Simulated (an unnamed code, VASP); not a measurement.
**GaP: VASP beside the unnamed code**

Wanted: the spread between two codes on one cell, functional and k mesh. The cell is a member of a volume series, scaled by 1.015 from a relaxed one, so a pressure remains.

Calculated with the unnamed code; plane waves, with VASP 6.6.1 beside it; single point at PBEsol, single point at PBEsol with D3(BJ) and single point at r2SCAN with rVV10.

## 1. Starting point

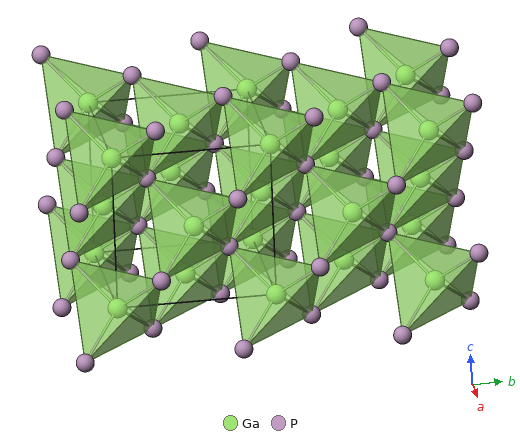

The starting structure, seen slightly off an axis (gallium green, phosphorus pink). 1×2×1 cells are drawn. This picture shows the conventional cell, with its axes. Some periodic images of atoms are drawn too.

Coordinates:

```cif
data_structure
_symmetry_space_group_name_H-M 'P 1'
_symmetry_Int_Tables_number 1
_cell_length_a 3.8620
_cell_length_b 3.8620
_cell_length_c 3.8620
_cell_angle_alpha 60.000
_cell_angle_beta 60.000
_cell_angle_gamma 60.000
_cell_volume 40.73
loop_
_atom_site_label
_atom_site_type_symbol
_atom_site_fract_x
_atom_site_fract_y
_atom_site_fract_z
_atom_site_occupancy
Ga1 Ga 0.00000 0.00000 0.00000 1
P2 P 0.75000 0.75000 0.75000 1
```

## 2. VASP: single point, PBEsol

A single point gives forces, pressure and levels at one fixed geometry, so differences don't come from the geometry; what else differs is listed under the comparison.

Lines of VASP's logs that name or quote its potential files are left out.

The input asks for a relaxation, which ended at its first step since no free force or stress exceeded the threshold; so it serves as a single point.

File INCAR:

```
SYSTEM = GaP
PREC = Accurate
ENCUT = 450
EDIFF = 1E-06
NELM = 100
ISMEAR = 0
SIGMA = 0.03
LREAL = .FALSE.
ALGO = Normal
GGA = PS
NBANDS = 15
LORBIT = 11
LWAVE = .FALSE.
LCHARG = .FALSE.
KPAR = 4
IBRION = 2
NSW = 30
ISIF = 4
EDIFFG = -0.01
```

File POSCAR:

```
GaP
1.0
    0.0000000000      2.7308480990      2.7308480990
    2.7308480990      0.0000000000      2.7308480990
    2.7308480990      2.7308480990      0.0000000000
Ga P
1 1
Direct
    0.0000000000      0.0000000000      0.0000000000
    0.7500000000      0.7500000000      0.7500000000
```

File KPOINTS:

```
Automatic mesh
0
Gamma
8 8 8
0 0 0
```

The projector-augmented-wave data sets are Ga_d and P (PBE family, release 64).

On the command line:

```
> mpirun -np 4 vasp_std
```

Numbers of over 12 decimals in the logs are rounded to 6 here.

The program printed:

```text
[banner, memory and clock lines left out]
running    4 mpi-ranks, on    1 nodes
 distrk:  each k-point on    1 cores,    4 groups
 distr:  one band on    1 cores,    1 groups

 POSCAR found type information on POSCAR GaP
 POSCAR found :  2 types and       2 ions
|                                                                             |
|               ----> ADVICE to this user running VASP <----                  |
|                                                                             |
|     You enforced a specific xc type in the INCAR file but a different       |
|     [... a line on the potential file left out ...]
|     I HOPE YOU KNOW WHAT YOU ARE DOING!                                     |
|                                                                             |

 LDA part: xc-table for (Slater+PW92), standard interpolation
 POSCAR, INCAR and KPOINTS ok, starting setup
 FFT: planning ... GRIDC
 FFT: planning ... GRID_SOFT
 FFT: planning ... GRID
 WAVECAR not read
 entering main loop
       N       E                     dE             d eps       ncg     rms          rms(c)
DAV:   1     0.771105052752E+02    0.77111E+02   -0.85122E+03   894   0.160E+03
DAV:   2    -0.443156042354E+01   -0.81542E+02   -0.78033E+02  1003   0.301E+02
DAV:   3    -0.101083713905E+02   -0.56768E+01   -0.56597E+01  1073   0.654E+01
DAV:   4    -0.101990028520E+02   -0.90631E-01   -0.90612E-01  1056   0.898E+00
DAV:   5    -0.102009850189E+02   -0.19822E-02   -0.19820E-02  1144   0.115E+00    0.409E+00
DAV:   6    -0.995941760683E+01    0.24157E+00   -0.37048E-01  1333   0.119E+01    0.259E+00
DAV:   7    -0.992189572336E+01    0.37522E-01   -0.81985E-02  1178   0.231E+00    0.978E-01
DAV:   8    -0.991906822348E+01    0.28275E-02   -0.12304E-02  1059   0.135E+00    0.165E-01
DAV:   9    -0.991922690963E+01   -0.15869E-03   -0.10251E-03  1278   0.450E-01    0.627E-02
DAV:  10    -0.991925093433E+01   -0.24025E-04   -0.56460E-05  1295   0.801E-02    0.258E-02
DAV:  11    -0.991927750493E+01   -0.26571E-04   -0.27645E-05  1017   0.547E-02    0.527E-03
DAV:  12    -0.991927746837E+01    0.36563E-07   -0.94797E-07   828   0.122E-02
   1 F= -.99192775E+01 E0= -.99192775E+01  d E =-.991928E+01
 curvature:   0.00 expect dE= 0.000E+00 dE for cont linesearch  0.000E+00
 trial: gam= 0.00000 g(F)=  0.518E-46 g(S)=  0.334E-33 ort = 0.000E+00 (trialstep = 0.100E+01)
 search vector abs. value=  0.100E-09
 reached required accuracy - stopping structural energy minimisation
```

Hardware: 4 MPI ranks of AMD EPYC 7R43 (Zen 3), shared host.

From OUTCAR (step 2):

```text
ion  position               nearest neighbor table
   1  0.000  0.000  0.000-   2 2.36   2 2.36   2 2.36   2 2.36
   2  0.750  0.750  0.750-   1 2.36   1 2.36   1 2.36   1 2.36

  LATTYP: Found a face centered cubic cell.
 ALAT       =     5.4616961980

 Subroutine GETGRP returns: Found 24 space group operations
 (whereof 24 operations were pure point group operations)

The static configuration has the point symmetry T_d .

 Found     29 irreducible k-points:

   k-points           NKPTS =     29   k-points in BZ     NKDIM =     29   number of bands    NBANDS=     15

   dimension x,y,z NGX =    28 NGY =   28 NGZ =   28
   dimension x,y,z NGXF=    56 NGYF=   56 NGZF=   56

   ENCUT  =  450.0 eV  33.07 Ry    5.75 a.u.   6.68  6.68  6.68*2*pi/ulx,y,z

   NELECT =      18.0000    total number of electrons

 k-points in reciprocal lattice and weights: Automatic mesh
   0.00000000  0.00000000  0.00000000       0.002
   0.12500000  0.00000000  0.00000000       0.016
   0.25000000  0.00000000  0.00000000       0.016
   0.37500000  0.00000000  0.00000000       0.016
   0.50000000  0.00000000  0.00000000       0.008
   0.12500000  0.12500000  0.00000000       0.012
   0.25000000  0.12500000  0.00000000       0.047
   0.37500000  0.12500000  0.00000000       0.047
   0.50000000  0.12500000  0.00000000       0.047
[...]
-0.37500000  0.50000000  0.12500000       0.023
  -0.25000000  0.50000000  0.25000000       0.012

 average (electrostatic) potential at core
       1 -65.2517       2 -83.4565

 E-fermi :   4.6853

 k-point     1 :       0.0000    0.0000    0.0000
  band No.  band energies     occupation
    ...
      5      -9.9255      2.00000
      6      -7.9722      2.00000
      7       4.5052      2.00000
      8       4.5052      2.00000
      9       4.5052      2.00000
     10       6.2051      0.00000
     11       8.3337      0.00000
     12       8.3337      0.00000
     13       8.3337      0.00000
     14      13.0444      0.00000
    ...

 k-point     2 :       0.1250    0.0000    0.0000
  band No.  band energies     occupation
    ...
      5      -9.9256      2.00000
      6      -7.7701      2.00000
      7       2.8533      2.00000
      8       4.2739      2.00000
      9       4.2739      2.00000
     10       6.8554      0.00000
     11       8.6847      0.00000
     12       8.6847      0.00000
     13       8.8875      0.00000
     14      13.6143      0.00000
    ...

 k-point     3 :       0.2500    0.0000    0.0000
  band No.  band energies     occupation
    ...
      5      -9.9244      2.00000
      6      -7.1969      2.00000
      7       0.6049      2.00000
      8       3.8400      2.00000
      9       3.8400      2.00000
     10       6.5597      0.00000
     11       9.1895      0.00000
     12       9.1896      0.00000
     13      10.7345      0.00000
     14      13.4198      0.00000
    ...

  Total       -0.3144973     -0.3144973     -0.3144973     -0.0000000      0.0000000      0.0000000
  in kB      -12.3710001    -12.3710001    -12.3710001     -0.0000000      0.0000000      0.0000000
  external PRESSURE =     -12.3710001 kB  Pullay stress =       0.0000000 kB

  energy-cutoff  :      450.00
  volume of cell :       40.73
      direct lattice vectors                 reciprocal lattice vectors
     0.000000000  2.730848099  2.730848099    -0.183093304  0.183093304  0.183093304
     2.730848099  0.000000000  2.730848099     0.183093304 -0.183093304  0.183093304
     2.730848099  2.730848099  0.000000000     0.183093304  0.183093304 -0.183093304

 POSITION                                       TOTAL-FORCE (eV/Angst)
 -----------------------------------------------------------------------------------
      0.00000      0.00000      0.00000        -0.000000      0.000000      0.000000
      4.09627      4.09627      4.09627         0.000000     -0.000000     -0.000000
 -----------------------------------------------------------------------------------
    total drift:                               -0.000001     -0.000001     -0.000001

  FREE ENERGIE OF THE ION-ELECTRON SYSTEM (eV)
  ---------------------------------------------------
  free  energy   TOTEN  =        -9.9192774684 eV

  energy  without entropy=       -9.9192774684  energy(sigma->0) =       -9.91927747

 reached required accuracy - stopping structural energy minimisation

 total charge
# of ion       s       p       d       tot
------------------------------------------
    1        0.864   0.847  10.011  11.722
    2        1.018   1.504   0.000   2.522
--------------------------------------------------
tot          1.882   2.351  10.011  14.244

[... 3 further parts left out ...]
```

## 3. The unnamed code: single point, PBEsol

The unnamed code runs on its default PAW (the set named soft_2) files.

The same cell, functional, mesh and smearing now go to the unnamed code, which takes its cutoff from its data sets.

File input.yaml:

```yaml
crystal:
  lattice:
    - [0.0, 2.7308481, 2.7308481]
    - [2.7308481, 0.0, 2.7308481]
    - [2.7308481, 2.7308481, 0.0]
  atoms:
    - { symbol: Ga, position: [0.0, 0.0, 0.0] }
    - { symbol: P, position: [0.75, 0.75, 0.75] }
hamiltonian:
  xc: pbesol
  pseudopotentials: { kind: paw }
kpoints:
  mp_grid: { grid: [8, 8, 8] }
scf:
  occupations: { method: gaussian, width: 0.03 }
  n_extra_bands: 4
output:
  forces: true
  stress: true
  eigenvalues: true
  write_density: true
  write_potential: true
  elf: true
  volumetric_format: npy
```

On the command line:

```
> dft run input.yaml --threads 2 --pin off --max-ram 4608MiB --backend cpu --events-out ev --progress --plain --runs-dir out
```

The program printed:

```text
scf.n_extra_bands = 4 over 9 filled bands (N_el = 18.0): the run solves 13 bands
Engine: dft, aarch64-unknown-linux-gnu
Pseudopotentials: kind: paw
Pseudopotential: Ga, paw, valence charge 13, recommended cutoff 420 eV (normal), Ga.paw
Pseudopotential: P, paw, valence charge 5, recommended cutoff 420 eV (normal), P.paw
Functional definition: PBEsol
  exchange = pbesol_x
  correlation = pbesol_c
Crystal: 2 atoms, lattice volume = 40.731 Å³
Basis set: ecut = 420 eV, 821 PW (Γ), exchange–correlation on 54×54×54 points (8 copies of the dense FFT grid, shifted against one another)
Bands: 13, of which v1, the nominal top of the filled ones, is band 9 counted from 1 (8 counted from 0)
Symmetry: 24 space group operations
Space group: F-43m (ITA 216), of the structure as read, at distance tolerance 3.4e-5 Å
k-points: 29 of 512 (time reversal used)
Non-local potential: Ga, projectors of the file, l = 0: 2, l = 1: 2, l = 2: 3, l = 3: 1
Non-local potential: P, projectors of the file, l = 0: 2, l = 1: 2, l = 2: 2
PAW form: soft (Blöchl's): semilocal exchange-correlation on the pseudo side does not see the compensation charge
PAW frozen core: Ga, regenerated for the run's functional, and the local potential with it (the file was generated under x = pbe(κ = 0.804, μ = 0.219515), c = pbe(β = 0.066725))
PAW frozen core: P, regenerated for the run's functional, and the local potential with it (the file was generated under x = pbe(κ = 0.804, μ = 0.219515), c = pbe(β = 0.066725))
PAW one-centre angular grid: Ga, 590 points (default); XC on 64 Gauss nodes
PAW one-centre angular grid: P, 110 points (default); XC on 64 Gauss nodes
Initial density: superposition of atomic densities (neutral atoms: chi_scale 0, normalization atom), corrected by the library's trained network
Initial wavefunctions: pseudopotential atomic-orbital guess
Functional: x = pbesol(κ = 0.804, μ = 0.123457), c = pbesol(β = 0.046)
SCF iter   1: F=—  HF=-4484.058115 eV  |F-HF|=—  |Δ(HF+E_count)|=         —  Δρ=4.43e-3  dr2=1.32e-2  ethr=1.77e-3  ⟨swp⟩=6.5  Hψ=2567  notcnv=0
preconditioner: auto → none  [insulator: Δε(μ)=1.465 eV  Ē_g=15.408 eV  σ=0.030 eV  W_gap=1.00  n_scr=14 (ndim 8)  ℏωp=24.7 eV  f_vac=0.012  D(μ)=0.00/eV (n_scr^D=0)  ε∞_Penn≈3.6]
SCF iter   2: F=—  HF=-4484.053207 eV  |F-HF|=—  |Δ(HF+E_count)|=   4.91e-3  Δρ=1.69e-3  dr2=9.52e-4  ethr=7.32e-5  ⟨swp⟩=3.0  Hψ=863  notcnv=0
SCF iter   3: F=—  HF=-4484.053052 eV  |F-HF|=—  |Δ(HF+E_count)|=   1.56e-4  Δρ=5.08e-4  dr2=1.20e-4  ethr=5.29e-6  ⟨swp⟩=2.0  Hψ=736  notcnv=0
SCF iter   4: F=—  HF=-4484.053026 eV  |F-HF|=—  |Δ(HF+E_count)|=   2.55e-5  Δρ=2.49e-4  dr2=1.77e-5  ethr=6.66e-7  ⟨swp⟩=2.0  Hψ=636  notcnv=0
SCF iter   5: F=—  HF=-4484.053037 eV  |F-HF|=—  |Δ(HF+E_count)|=   1.10e-5  Δρ=3.79e-5  dr2=3.20e-7  ethr=9.86e-8  ⟨swp⟩=2.0  Hψ=471  notcnv=0
SCF iter   6: F=-4484.053038 eV  HF=-4484.053038 eV  |F-HF|=1.41e-8  |Δ(HF+E_count)|=   3.61e-7  Δρ=7.98e-6  dr2=1.46e-8  ethr=5.56e-10  ⟨swp⟩=11.0  Hψ=2905  notcnv=0
SCF 1 converged in 6 iterations: F = -4484.053038 eV  dr2 = 1.46e-8
  greatest PAW one-centre occupation: 0.994 electrons in one spin orbital (limit 2), on the Ga atom at site 0 (counted from 0), in its partial waves of l = 2
SCF converged after 6 iterations
Free energy (F): -4484.053038 eV
Harris-Foulkes:  -4484.053038 eV  (|F-HF|=1.41e-8)
Internal energy: -4484.053038 eV  (E = F + TS)
E sigma→0 (E₀):  -4484.053038 eV
Fermi energy:    7.680837 eV
--- Per-component energies (eV) ---
  E_band       = -61.444730
  E_kinetic    = 185.891867
  E_local      = -2205.891065  (includes V_loc(G=0)·N_el)
  E_nonlocal   = 460.091662
  E_hartree    = 1018.165815
  E_xc         = -129.544187
  E_vxc        = -118.847382  (∫ρ·V_xc dr)
  E_paw        = -2503.722006  (= ΣΔE_a)
  E_vpaw       = -419.017275  (= ΣTr[D̂ρ^β])
  E_aug_tail   = -0.000110  (compensation charges beyond the density's cutoff)
  E_ewald      = -1309.954088
  E_core_change = 0.909074  (= ΣΔE_core)
  E_smearing   = -0.000000  (= −TS)
  E_closure    = 0.000000  (closes the sum)
  Σ components = -4484.053038   (vs F -4484.053038, Δ=0.00e0)
--- Forces (eV/Å), atoms counted from 1 ---
  atom   1  Ga    -0.00000000     0.00000000    -0.00000000
  atom   2  P      0.00000000    -0.00000000    -0.00000000
  max |Σ_I F_I| component: 1.30e-16 eV/Å
--- Stress (GPa, compression-positive) ---
       -1.056707       0.000000      -0.000000
        0.000000      -1.056707       0.000000
       -0.000000       0.000000      -1.056707
  P = ⅓ Tr σ = -1.0567 GPa (-10.567 kbar)
--- Band table (eV; the first three rows and the last of 29) ---
  k-point 0: bands = [... 5 lower, -5.5563, 6.9172, 6.9172, 6.9172, 8.6108, 10.7370, 10.7370, 10.7370]
  k-point 1: bands = [... 5 lower, -5.3546, 5.2654, 6.6862, 6.6862, 9.2625, 11.0868, 11.0868, 11.2905]
  k-point 2: bands = [... 5 lower, -4.7824, 3.0181, 6.2526, 6.2526, 8.9680, 11.5895, 11.5895, 13.1358]
  k-point 28: bands = [... 5 lower, -2.4954, 0.3506, 3.3193, 3.4712, 11.5116, 11.7151, 12.9079, 12.9397]
```

Elapsed: 1.1 s, on 2 threads of Arm Neoverse V2, shared host; peak memory 0.3 GiB.

In the SCF lines HF is the Harris–Foulkes energy and dr2 the Hartree energy of the density residual, in eV; the loop may stop once dr2 is under the threshold and the program's other checks hold. Hψ counts applications of the Hamiltonian.

The run ends at a pressure of -1.06 GPa.

## 4. Differences

Known differences besides the PAW data sets themselves: the cutoff is 420 eV in the unnamed code and 450 eV in VASP; the unnamed code makes its cores anew for this functional, VASP keeps those of its PBE data sets; VASP leaves aspherical gradient terms in its spheres out (LASPH is not set), the unnamed code keeps them. Total energies have different zeros and are not compared.

Both answers:

| quantity | unnamed code | VASP | difference |
| --- | --- | --- | --- |
| pressure (GPa) | -1.06 | -1.24 | +0.18 |
| gap on the k mesh (eV) | 1.527 | 1.530 | -0.003 |

The unnamed code's pressure holds a Pulay correction of 0.04 GPa; VASP's holds none.

## 5. VASP: single point, PBEsol with D3(BJ)

With cell and atoms fixed, the geometry can't cause a difference; cores, projectors, grids and the points listed under the comparison can. The cell compared in this pair holds 39.68 Å³, against 40.73 Å³ for the pair before.

The input asks for a relaxation, which ended at its first step since no free force or stress exceeded the threshold; so it serves as a single point.

INCAR, as its differences from that of step 2:

```diff
@@ -10,2 +10,3 @@
 GGA = PS
+IVDW = 12
 NBANDS = 15
```

File POSCAR:

```
GaP
1.0
    0.0000000000      2.7071722842      2.7071722842
    2.7071722842      0.0000000000      2.7071722842
    2.7071722842      2.7071722842      0.0000000000
Ga P
1 1
Direct
    0.0000000000      0.0000000000      0.0000000000
    0.7500000000      0.7500000000      0.7500000000
```

KPOINTS is that of step 2.

On the command line:

```
> mpirun -np 4 vasp_std
```

The program printed:

```text
[banner, memory and clock lines left out]
running    4 mpi-ranks, on    1 nodes
[...]
[... a notice as in an earlier step ...]

 LDA part: xc-table for (Slater+PW92), standard interpolation
 POSCAR, INCAR and KPOINTS ok, starting setup
[...]
entering main loop
       N       E                     dE             d eps       ncg     rms          rms(c)
DAV:   1     0.744151870024E+02    0.74415E+02   -0.87563E+03   894   0.159E+03
DAV:   2    -0.456038628844E+01   -0.78976E+02   -0.75488E+02   961   0.297E+02
DAV:   3    -0.101268996211E+02   -0.55665E+01   -0.55468E+01  1101   0.648E+01
DAV:   4    -0.102099899608E+02   -0.83090E-01   -0.83063E-01  1050   0.856E+00
[...]
DAV:  10    -0.991945866767E+01   -0.19194E-04   -0.58970E-05  1336   0.830E-02    0.264E-02
DAV:  11    -0.991948404622E+01   -0.25379E-04   -0.26318E-05  1038   0.548E-02    0.561E-03
DAV:  12    -0.991948399519E+01    0.51032E-07   -0.97727E-07   800   0.131E-02
   1 F= -.10493332E+02 E0= -.10493332E+02  d E =-.104933E+02
[...]
reached required accuracy - stopping structural energy minimisation
```

Parts of OUTCAR (step 5):

```text
 Edisp (eV)   -0.57385

  Total      -0.32709    -0.32709    -0.32709     0.00000    -0.00000     0.00000
  in kB     -13.20675   -13.20675   -13.20675     0.00000    -0.00000     0.00000
  external pressure =      -13.21 kB  Pullay stress =        0.00 kB

 POSITION                                       TOTAL-FORCE (eV/Angst)
 -----------------------------------------------------------------------------------
      0.00000      0.00000      0.00000        -0.000000     -0.000000     -0.000000
      4.06076      4.06076      4.06076         0.000000      0.000000      0.000000
 -----------------------------------------------------------------------------------
    total drift:                               -0.000000     -0.000000     -0.000000

  FREE ENERGIE OF THE ION-ELECTRON SYSTEM (eV)
  ---------------------------------------------------
  free  energy   TOTEN  =       -10.4933323219 eV

  energy  without entropy=      -10.4933323219  energy(sigma->0) =      -10.49333232

[... 2 parts as in an earlier step ...]

[... 2 further parts left out ...]
[key lines of the parts left out:]
E-fermi :   4.9612
```

## 6. The unnamed code: single point, PBEsol with D3(BJ)

The same cell, functional, mesh and smearing now go to the unnamed code, which takes its cutoff from its data sets.

The cell is a member of a volume series, scaled by 1.015 from a relaxed one, so a pressure remains.

input.yaml, the sections that differ from step 3:

```yaml
crystal:
  lattice:
    - [0.0, 2.70717228, 2.70717228]
    - [2.70717228, 0.0, 2.70717228]
    - [2.70717228, 2.70717228, 0.0]
  atoms:
    - { symbol: Ga, position: [0.0, 0.0, 0.0] }
    - { symbol: P, position: [0.75, 0.75, 0.75] }
hamiltonian:
  xc: pbesol
  pseudopotentials: { kind: paw }
  dispersion: d3bj
# kpoints, scf, output: as in step 3
```

On the command line:

```
> dft run input.yaml --threads 2 --pin off --max-ram 4608MiB --backend cpu --events-out ev --progress --plain --runs-dir out
```

The program printed:

```text
[...]
Crystal: 2 atoms, lattice volume = 39.681 Å³
Basis set: ecut = 420 eV, 749 PW (Γ), exchange–correlation on 54×54×54 points (8 copies of the dense FFT grid, shifted against one another)
Bands: 13, of which v1, the nominal top of the filled ones, is band 9 counted from 1 (8 counted from 0)
Symmetry: 24 space group operations
[...]
k-points: 29 of 512 (time reversal used)
[...]
--- Band table (eV; the first three rows and the last of 29) ---
  k-point 0: bands = [... 5 lower, -5.4228, 7.2501, 7.2501, 7.2501, 9.1577, 11.0617, 11.0617, 11.0617]
  k-point 1: bands = [... 5 lower, -5.2139, 5.5932, 7.0090, 7.0090, 9.7354, 11.4235, 11.4235, 11.6837]
  k-point 2: bands = [... 5 lower, -4.6213, 3.2916, 6.5600, 6.5600, 9.3897, 11.9344, 11.9344, 13.6026]
  k-point 28: bands = [... 5 lower, -2.2295, 0.5692, 3.5267, 3.6756, 11.8502, 12.1600, 13.2665, 13.3168]
[key lines of the parts left out:]
SCF converged after 6 iterations
Free energy (F): -4484.626864 eV
Fermi energy:    7.986053 eV
P = ⅓ Tr σ = -1.1281 GPa (-11.281 kbar)
```

Elapsed: 1.1 s, on 2 threads; peak memory 0.3 GiB; 2 s of CPU time.

The run ends at a pressure of -1.13 GPa.

## 7. Differences

Compared:

| quantity | unnamed code | VASP | difference |
| --- | --- | --- | --- |
| pressure (GPa) | -1.13 | -1.32 | +0.19 |
| gap on the k mesh (eV) | 1.472 | 1.475 | -0.003 |

The unnamed code's pressure holds a Pulay correction of 0.04 GPa; VASP's holds none.

(Part 1 of 2 ends here.)

[Lines on the potential files, build, host, timing and source positions are cut from VASP's logs without a mark.]

[Logs are printed without paths, hosts, clocks, repeated set-up lines and the standing remarks that a program may print on its own settings, such as how far it seeks lower states.]

[Hosts, paths, dates, database ids (printed as entryN), source tags and the programs' standing remarks are cut or masked in the printed files.]
